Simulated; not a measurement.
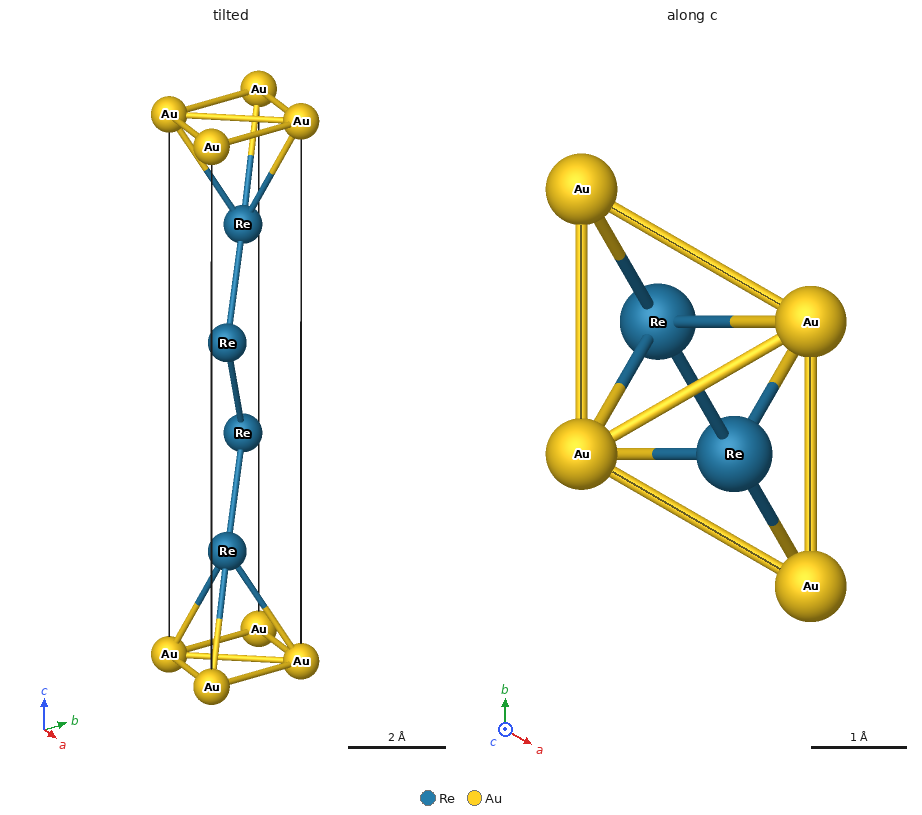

A ball-and-stick rendering, viewed slightly off an axis and along the c axis. The lines enclose the conventional unit cell; boundary atoms appear with their images. Cell: a = 2.79 Å, b = 2.79 Å, c = 11.55 Å, α = 90.00°, β = 90.00°, γ = 120.00°.

It derives from a structure type filled with these elements by a generator (whether the compound takes this form wasn't checked). Earlier steps of the study, as a rule a relaxation of our own, may have changed the cell and positions, so they can lie some per cent off the listed ones. It went into a calculation with the program.

Give a description of the structure.

The material is Re₄Au. The symmetry is that of P-3m1 (No. 164), on a primitive hexagonal lattice. It has 5 atoms to the cell (4 Re, 1 Au). Au is coordinated by six Re and six Au in a distorted cuboctahedral arrangement (about 3.0 Å to Re, 2.8 Å to Au). Re takes two kinds of site: 2d with nine Re and three Au in a distorted cuboctahedral arrangement (about 2.7 to 2.8 Å to Re, 3.0 Å to Au); 2d with twelve Re in a distorted anticuboctahedral arrangement at about 2.7 to 2.8 Å. The bonds build a three-dimensional framework.

The numbers come from an electronic-structure code, DFT PBE, scalar-relativistic, plane waves, PAW, using a 420 eV plane-wave basis, the zone sampled with 18×18×4 points, Gaussian smearing of 0.1 eV, no spin polarisation.

What does the calculation say: metal or gapped?

A metal: bands cross the Fermi level.

How charged are the atoms, by the Bader scheme?

Re +0.04 to +0.09 e; Au -0.26 e.

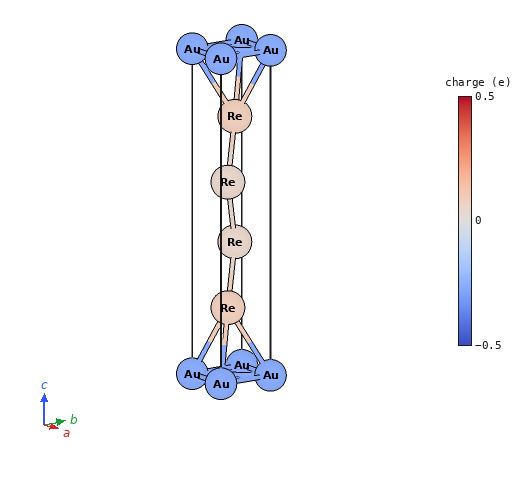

The atoms coloured by those charges. The run's cell of 5 atoms is drawn.

Are forces and stress small enough to call this relaxed?

Yes. All forces vanish to within 0.01 eV/Å. The pressure is 0.0 GPa, close to zero.

Time and hardware: the PBE single point behind this (5 atoms in its input) took 1.9 min (wall time) on one thread of Intel Xeon Platinum 8259CL (Skylake/Cascade Lake), with a peak memory of 0.86 GiB. Launch command: `dft run input.yaml --threads 1 --pin off --max-ram 2560MiB --backend cpu --events-out ev --progress --plain --runs-dir out`. The host was shared, and the program was a development build.
